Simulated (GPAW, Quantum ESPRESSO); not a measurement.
# Cu K ELNES/XANES of Cu2S (Fm-3m) from DFT, part 3 of 4

Aim: the Cu K edge of Cu2S (Fm-3m) by two routes, a Lanczos recursion (XSpectra) and a sum over empty bands (GPAW), to see which features are robust.

Quantum ESPRESSO 7.5 and GPAW 26.7.0; core-hole supercells, plane-wave PAW LDA.

So far. Step 7 (Spectrum with XCH, Cu atom 1 (Quantum ESPRESSO)): The total-energy difference is 8996.28 eV. One term is added: -29.79 eV, since the hole is spin-paired here and a spin-polarised one costs that much less in the free atom (computed apart). The photon energy is then 8966.49 eV. The tabulated edge of the element is 8979 eV. The functional leaves an error in such absolute values: in the free atom LDA prices this hole 18.3 eV below PBE (computed apart), and PBE is itself good to a few eV.

## 8. Quadrupole spectrum with XCH, Cu atom 1 (Quantum ESPRESSO)

Level of this step: X-ray absorption near-edge structure, plane-wave PAW LDA, one-electron final states by a Lanczos continued fraction (Quantum ESPRESSO).

Pre-edge features of transition metals can come from s→d transitions, which the dipole operator misses, so the quadrupole term is computed on the same field.

Changed against the first core-hole run: operator from dipole to quadrupole.

The input, xspectra.in:

```
&input_xspectra
   calculation='xanes_quadrupole', edge='K'
   prefix='x', outdir='tmp', xiabs=1, xe0=11.336
   xonly_plot=.false., x_save_file='xanes.sav'
   xniter=3000, xcheck_conv=20, xerror=0.005
   xcoordcrys=.false., xepsilon(1)=1, xepsilon(2)=0, xepsilon(3)=0
   xkvec(1)=0, xkvec(2)=1, xkvec(3)=0
/
&plot
   xnepoint=226, xemin=-8, xemax=22, terminator=.true., cut_occ_states=.true.
   xgamma=0.4
/
&pseudos
   filecore='../Cu.wfc'
/
&cut_occ
   cut_desmooth=0.1, cut_stepl=0.05, cut_stepu=0.05, cut_ierror=1e-5
/
4 4 4 0 0 0
```

On the command line:

```sh
OMP_NUM_THREADS=1 mpirun --oversubscribe --bind-to none -np 4 xspectra.x -nk 4 -in xspectra.in > xspectra.out
```

Numbers of over 12 decimals in the logs are rounded to 6 here.

The program printed:

```text
     [... banner and references ...]
Reading input_file

     calculation: xanes_qyadrupole

     xepsilon  [cartesian coordinates]:   1.000000   0.000000   0.000000

     xonly_plot: FALSE
        => complete calculation: Lanczos + spectrum plot

     filecore (core-wavefunction file): ../Cu.wfc

     main plot parameters:
        cut_occ_states: TRUE
        gamma_mode:  constant
        -> using xgamma [eV]:  0.40
        xemin [eV]:  -8.00
        xemax [eV]:  22.00
        xnepoint:  226
        xe0 [eV]:  11.336000 (energy zero read in input file)

[...]
Results of STEP 1 successfully written in x_save_file
     x_save_file name:
     ->  xanes.sav
     x_save_file version:  2

     ... End STEP 1 ...

     ... Begin STEP 2 ...

     The spectrum is calculated using the following parameters:
        xe0 [eV]:   11.3360
        the occupied states are elimintate from the spectrum
        xemin [eV]:  -8.00
        xemax [eV]:  22.00
        xnepoint:  226
        constant broadening parameter [eV]:    0.400
        Core level energy [eV]:  -8979.
         (from electron binding energy of neutral atoms in X-ray data booklet)

     Cross-section successfully written in xanes.dat

     ... End STEP 2 ...

                                END JOB XSpectra
```

The job ended after 77 s (4 MPI ranks of Arm Neoverse V1, shared host; peak memory 0.17 GiB).

Dipole and quadrupole parts on one scale (eps x, k y):

```
E (eV)  dipole  quadrupole × 20
  -3.0    0.08             0.00
  -2.0    0.10             0.00
  -1.0    0.15             0.00
   0.0    0.28             0.00
   1.0    0.51             0.01
   2.0    0.68             0.01
   3.0    1.07             0.03
   4.0    0.94             0.02
   5.0    0.83             0.02
   6.0    0.89             0.02
   7.0    0.99             0.01
   8.0    0.97             0.01
   9.0    1.08             0.02
  10.0    1.20             0.02
  11.0    1.26             0.02
  12.0    1.29             0.02
  13.0    1.30             0.02
  14.0    1.26             0.02
  15.0    1.20             0.02
  16.0    1.06             0.02
  17.0    0.96             0.03
  18.0    0.92             0.02
  19.0    0.95             0.03
  20.0    1.05             0.02
  21.0    1.07             0.02
  22.0    1.04             0.02
```

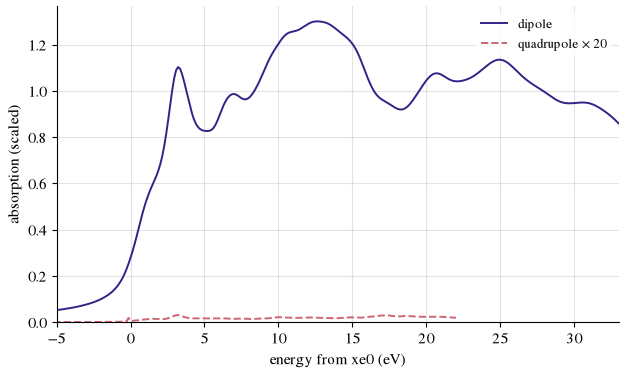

Dipole spectrum and the quadrupole part, magnified.

## 9. Ground state of the crystal (GPAW)

The second program starts from its own ground state, on the same cell and functional.

The input, scf.py:

```python
import numpy as np
from ase import Atoms
from ase.parallel import parprint, paropen
from gpaw import GPAW, PW, FermiDirac, Mixer, MixerDif, setup_paths
from gpaw.test import gen
setup_paths.insert(0, '.')
gen('Cu', name='nch1s', xcname='LDA', corehole=(1, 0, 0), write_xml=True)
from gpaw.mpi import world
world.barrier()

atoms = Atoms('Cu2S',
    cell=[[0, 2.776478, 2.776478],
     [2.776478, 0, 2.776478],
     [2.776478, 2.776478, 0]],
    scaled_positions=[[0.25, 0.25, 0.25],
     [0.75, 0.75, 0.75],
     [0, 0, 0]],
    pbc=True)
atoms.calc = calc = GPAW(legacy_gpaw=True, mode=PW(500, force_complex_dtype=True), xc='LDA', setups={0: 'nch1s'},
    kpts={'size': (8, 8, 8), 'gamma': True}, occupations=FermiDirac(0.05),
    charge=0, mixer=Mixer(0.1, 5, 50), maxiter=150,
    convergence={'density': 0.0001, 'eigenstates': 1e-6}, txt='scf.txt')
energy = atoms.get_potential_energy() + calc.get_reference_energy()
ef = calc.get_fermi_level()
out = dict(energy=energy, fermi=ef, forces=atoms.get_forces().tolist())
parprint(f'all-electron energy {energy:.4f} eV, Fermi level {ef:.4f} eV')
ev = np.array([[calc.get_eigenvalues(k, s) for k in range(len(calc.get_ibz_k_points()))] for s in range(calc.get_number_of_spins())])
out['homo'], out['lumo'], out['counts'] = ev[ev < ef].max(), ev[ev > ef].min(), sorted(set((ev < ef).sum((0, 2)).tolist()))
out['filled'] = (ev[:, 0] < ef).sum(1).tolist()
import json
with paropen('out.json', 'w') as f:
    json.dump(out, f)
```

On the command line:

```sh
OMP_NUM_THREADS=1 mpirun -n 4 gpaw python scf.py
```

The program printed:

```text
Input parameters:
  convergence: {density: 0.0001,
                eigenstates: 1e-06}
  kpts: {gamma: True,
         size: (8, 8, 8)}
  maxiter: 150
  mixer: {backend: pulay,
          beta: 0.1,
          method: separate,
          nmaxold: 5,
          weight: 50}
  mode: {ecut: 500.0,
         force_complex_dtype: True,
         name: pw}
  occupations: {fixmagmom: False,
                name: fermi-dirac,
[...]
*s    :     0.821514
4p(0) :    -0.028757     1.001617
*p    :     0.971243
3d(10):    -0.195673     0.277238
*d    :     0.804327
--------------------------------

Diagonalizing with gridspacing h=0.050

state   all-electron     PAW
-------------------------------
4s:      -0.178486    -0.178572
4p:      -0.028757    -0.028678
3d:      -0.195673    -0.196155
*f:                    0.071609
-------------------------------
all-electron energy -100740.9730 eV, Fermi level 7.5654 eV
[key lines of the parts left out:]
Converged after 13 iterations.
Dipole moment: (0.000000, 0.000000, 0.000000) |e|*Ang
Free energy:    -14.195580
Fermi level: 7.56541
```

The mesh shows no gap, so the system is treated as a metal and the core electron is put at the Fermi level (neutral cell).

## 10. Spectrum without a core hole, Cu atom 1 (GPAW)

This cheap baseline ignores the attraction of the hole: it shows the absorber's empty states as they are in the ground state. The data set with a hole of occupation 0 only carries the core orbital.

The input, xas.py:

```python
import numpy as np
from ase import Atoms
from ase.parallel import parprint, paropen
from gpaw import GPAW, PW, FermiDirac, Mixer, MixerDif, setup_paths
from gpaw.test import gen
setup_paths.insert(0, '.')
gen('Cu', name='nch1s', xcname='LDA', corehole=(1, 0, 0), write_xml=True)
from gpaw.mpi import world
world.barrier()

atoms = Atoms('Cu2S',
    cell=[[0, 2.776478, 2.776478],
     [2.776478, 0, 2.776478],
     [2.776478, 2.776478, 0]],
    scaled_positions=[[0.25, 0.25, 0.25],
     [0.75, 0.75, 0.75],
     [0, 0, 0]],
    pbc=True)
atoms.calc = calc = GPAW(legacy_gpaw=True, mode=PW(500, force_complex_dtype=True), xc='LDA', setups={0: 'nch1s'},
    kpts={'size': (11, 11, 11), 'gamma': True}, occupations=FermiDirac(0.1),
    charge=0, mixer=Mixer(0.1, 5, 50), maxiter=150,
    convergence={'density': 0.0001, 'eigenstates': 1e-6}, txt='scf.txt')
energy = atoms.get_potential_energy() + calc.get_reference_energy()
ef = calc.get_fermi_level()
out = dict(energy=energy, fermi=ef, forces=atoms.get_forces().tolist())
parprint(f'all-electron energy {energy:.4f} eV, Fermi level {ef:.4f} eV')
ev = np.array([[calc.get_eigenvalues(k, s) for k in range(len(calc.get_ibz_k_points()))] for s in range(calc.get_number_of_spins())])
out['homo'], out['lumo'], out['counts'] = ev[ev < ef].max(), ev[ev > ef].min(), sorted(set((ev < ef).sum((0, 2)).tolist()))
out['filled'] = (ev[:, 0] < ef).sum(1).tolist()

from ase.units import Ha
from gpaw.xas import dipole_matrix_elements
nb = int(calc.get_number_of_electrons() / 2) + 29
top = nb
nscf = calc.fixed_density(kpts={'size': (10, 10, 10), 'gamma': True},
    convergence={'eigenstates': 1.0}, txt='nscf.txt')
nscf.diagonalize_full_hamiltonian(nbands=nb)
cell = atoms.cell.array
ops = [cell.T @ U.T @ np.linalg.inv(cell.T) for U in nscf.wfs.kd.symmetry.op_scc]
E = np.arange(-25, 34, 0.1)
fwhm = np.interp(E, [4, 25], [1.55, 3.5])
Y, X, zero, highest = 0, 0, 1e9, 1e9
for spin in range(nscf.get_number_of_spins()):
    wfs = nscf.wfs
    mine = wfs.bd.get_slice()  # this rank's bands
    A = dipole_matrix_elements(wfs.setups[0])
    eps = np.zeros((wfs.kd.nibzkpts, nb))
    d = np.zeros((3, A.shape[1], wfs.kd.nibzkpts, nb), complex)
    for kpt in wfs.kpt_u:
        if kpt.s == spin and 0 in kpt.P_ani:
            eps[kpt.k, mine] = kpt.eps_n * Ha
            d[:, :, kpt.k, mine] = (kpt.weight * wfs.nspins / 2) ** 0.5 * np.inner(A, kpt.P_ani[0])
    world.sum(eps)
    world.sum(d)
    T = np.einsum('amkn,bmkn->abkn', d, d.conj()).real
    T = sum(np.einsum('ai,ijkn,bj->abkn', R, T, R) for R in ops) / len(ops)
    empty = eps > ef
    zero, highest = min(zero, eps[empty].min()), min(highest, eps[:, top - 1].min())
    lines = [(eps, T, empty)] if spin == 0 else lines + [(eps, T, empty)]
for eps, T, empty in lines:
    f = np.einsum('aakn->akn', T).reshape(3, -1)
    x = eps.ravel() - zero
    w = np.interp(x, E, fwhm) / 2.35482
    g = np.exp(-0.5 * ((E[:, None] - x) / w) ** 2) / (w * (2 * np.pi) ** 0.5)
    Y = Y + (f * empty.ravel()) @ g.T
    X = X + (f * ~empty.ravel()) @ g.T
out.update(E=E.round(2).tolist(), xas=Y.tolist(), xes=X.tolist(), zero=zero, valid=highest - zero, nk=len(eps), nb=nb)
for i in range(0, len(E), 10):
    parprint(f'{E[i]:7.2f}', *(f'{v:10.3e}' for v in Y[:, i]))
import json
with paropen('out.json', 'w') as f:
    json.dump(out, f)
```

On the command line:

```sh
OMP_NUM_THREADS=1 mpirun -n 4 gpaw python xas.py
```

The program printed:

```text
Input parameters:
  convergence: {density: 0.0001,
                eigenstates: 1e-06}
  kpts: {gamma: True,
         size: (11, 11, 11)}
  maxiter: 150
  mixer: {backend: pulay,
          beta: 0.1,
          method: separate,
          nmaxold: 5,
          weight: 50}
  mode: {ecut: 500.0,
         force_complex_dtype: True,
         name: pw}
  occupations: {fixmagmom: False,
                name: fermi-dirac,
[...]
*d    :     0.804327
--------------------------------

Diagonalizing with gridspacing h=0.050

state   all-electron     PAW
-------------------------------
4s:      -0.178486    -0.178572
4p:      -0.028757    -0.028678
3d:      -0.195673    -0.196155
*f:                    0.071609
-------------------------------
all-electron energy -100740.9762 eV, Fermi level 7.6130 eV
[...]
32.00  1.815e-07  1.815e-07  1.815e-07
  33.00  1.722e-07  1.722e-07  1.722e-07
[key lines of the parts left out:]
Converged after 14 iterations.
Dipole moment: (0.000000, 0.000000, 0.000000) |e|*Ang
Free energy:    -14.201109
Fermi level: 7.61300
```

The Cu K spectrum, Cu atom 1, no core hole (energy from the lowest empty level; intensity scaled to a mean of 1 over the first 20 eV):

```
E (eV)  intensity
  -2.0       0.00
  -0.5       0.01
   1.0       0.20
   2.5       0.48
   4.0       1.09
   5.5       0.83
   7.0       0.80
   8.5       0.95
  10.0       1.03
  11.5       1.26
  13.0       1.44
  14.5       1.54
  16.0       1.47
  17.5       1.09
  19.0       0.92
  20.5       1.04
  22.0       1.11
  23.5       1.11
  25.0       1.18
  26.5       1.28
  28.0       1.19
  29.5       1.01
  31.0       1.01
```

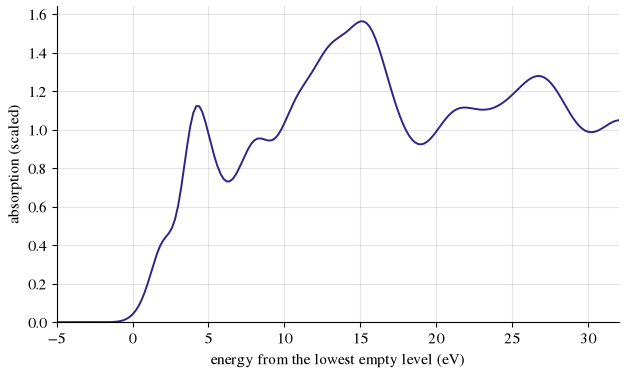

The Cu K edge, Cu atom 1, no core hole: main maxima at 4.2, 15.2 and 26.8 eV.

Main maxima below 30 eV (height): 4.2 eV (1.12), 15.2 eV (1.56) and 26.8 eV (1.28). 

The same matrix elements for filled bands give the Cu K emission of Cu atom 1 (ground-state approximation; energy from the lowest empty level, largest value 1):

```
E (eV)  emission
 -24.0      0.00
 -22.5      0.00
 -21.0      0.00
 -19.5      0.00
 -18.0      0.00
 -16.5      0.00
 -15.0      0.17
 -13.5      0.08
 -12.0      0.00
 -10.5      0.00
  -9.0      0.02
  -7.5      0.37
  -6.0      0.98
  -4.5      0.32
  -3.0      0.49
  -1.5      0.49
   0.0      0.14
   1.5      0.00
   3.0      0.00
```

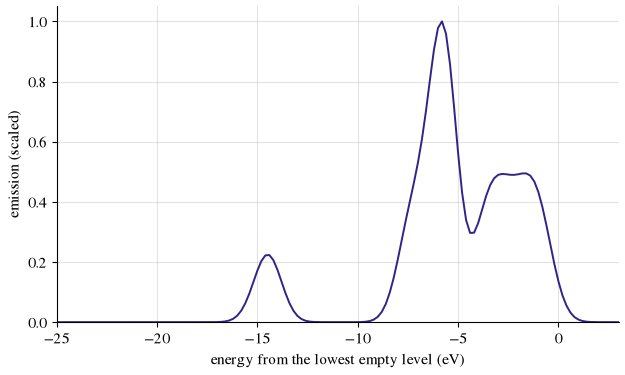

X-ray emission from the filled bands.

Emission maxima: -14.4 eV (0.22), -5.8 eV (1.00) and -1.6 eV (0.49).

## 11. Reference energy of the supercell (GPAW)

Total energies of two programs can't be mixed, so the cell and mesh of GPAW's hole run get a reference energy of their own.

Edit scf.py of step 9 so:

```diff
@@ -10,12 +10,21 @@
 
-atoms = Atoms('Cu2S',
-    cell=[[0, 2.776478, 2.776478],
-     [2.776478, 0, 2.776478],
-     [2.776478, 2.776478, 0]],
-    scaled_positions=[[0.25, 0.25, 0.25],
-     [0.75, 0.75, 0.75],
-     [0, 0, 0]],
+atoms = Atoms('Cu8S4',
+    cell=[[0, -5.552956, 0],
+     [-5.552956, 0, 0],
+     [0, 0, -5.552956]],
+    scaled_positions=[[0.75, 0.75, 0.75],
+     [0.25, 0.75, 0.25],
+     [0.75, 0.25, 0.25],
+     [0.25, 0.25, 0.75],
+     [0.25, 0.25, 0.25],
+     [0.75, 0.25, 0.75],
+     [0.25, 0.75, 0.75],
+     [0.75, 0.75, 0.25],
+     [0, 0, 0],
+     [0.5, 0, 0.5],
+     [0, 0.5, 0.5],
+     [0.5, 0.5, 0]],
     pbc=True)
 atoms.calc = calc = GPAW(legacy_gpaw=True, mode=PW(500, force_complex_dtype=True), xc='LDA', setups={0: 'nch1s'},
-    kpts={'size': (8, 8, 8), 'gamma': True}, occupations=FermiDirac(0.05),
+    kpts={'size': (5, 5, 5), 'gamma': True}, occupations=FermiDirac(0.1),
     charge=0, mixer=Mixer(0.1, 5, 50), maxiter=150,
```

On the command line:

```sh
OMP_NUM_THREADS=1 mpirun -n 4 gpaw python scf.py
```

The program printed:

```text
Input parameters:
  convergence: {density: 0.0001,
                eigenstates: 1e-06}
  kpts: {gamma: True,
         size: (5, 5, 5)}
  maxiter: 150
  mixer: {backend: pulay,
          beta: 0.1,
          method: separate,
          nmaxold: 5,
          weight: 50}
  mode: {ecut: 500.0,
         force_complex_dtype: True,
         name: pw}
  occupations: {fixmagmom: False,
                name: fermi-dirac,
[...]
*s    :     0.821514
4p(0) :    -0.028757     1.001617
*p    :     0.971243
3d(10):    -0.195673     0.277238
*d    :     0.804327
--------------------------------

Diagonalizing with gridspacing h=0.050

state   all-electron     PAW
-------------------------------
4s:      -0.178486    -0.178572
4p:      -0.028757    -0.028678
3d:      -0.195673    -0.196155
*f:                    0.071609
-------------------------------
all-electron energy -402963.9032 eV, Fermi level 7.6352 eV
[key lines of the parts left out:]
Converged after 15 iterations.
Dipole moment: (0.000000, 0.000000, 0.000000) |e|*Ang
Free energy:    -56.802249
Fermi level: 7.63520
```

Reference energy: -402963.903 eV with the cores included.

[end of part 3 of 4]

[Banner, clock and machine lines of the logs are left out without a mark of their own.]

[Logs are printed without paths, hosts, clocks, repeated set-up lines and the standing remarks that a program may print on its own settings, such as how far it seeks lower states.]

[Hosts, paths, dates, database ids (printed as entryN), source tags and the programs' standing remarks are cut or masked in the printed files.]

[Lists of maxima count a maximum above −3 eV only where it reaches 4 % of the highest in the window and stands out from its surroundings by 2 % of it (1.5 % where it reaches 55 %); shoulders and weaker maxima are passed over, and of the rest the first, up to two pre-edge ones and the few strongest are named.]
